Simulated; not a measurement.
# From density of states to photoemission: YIr₂Si₂

YIr₂Si₂ (space group P4/nmm, No. 129), a = 4.072 Å and c = 9.720 Å. Computed with LDA (a plane-wave cutoff of 420 eV and 8 × 8 × 4 k-points); the density of states was taken on 12 × 12 × 6 k-points. Each shell's density of states is weighted with its atomic cross section and broadened (Gaussian of 0.35 eV, Lorentzian of 0.05 eV growing by 0.08 eV per eV of depth).

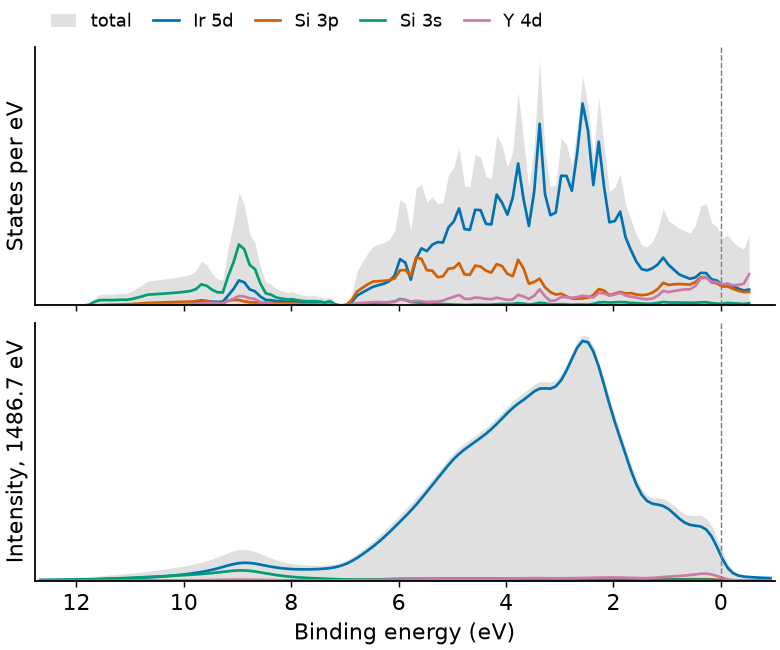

Of the filled states in the plot 56 % are Ir 5d, but they give 91 % of the intensity that these states yield at 1486.7 eV, since their cross section per electron is the larger one. In the plot the spectrum peaks at 2.6 eV (Ir 5d, 98 %) and 8.9 eV (Ir 5d, 57 %).

Kohn–Sham levels stand in for ionisation energies here, which is an approximation. Spin–orbit coupling is left out; with Ir it would split and shift some states.

Run time: 20 s on 4 threads of Intel Xeon Gold 6455B (Sapphire Rapids), shared host (SCF, states at listed k-points, bands and DOS, LDA, YSi2Ir2, 10 atoms, k-mesh 8×8×4, cutoff 420 eV, dense mesh 12×12×6).
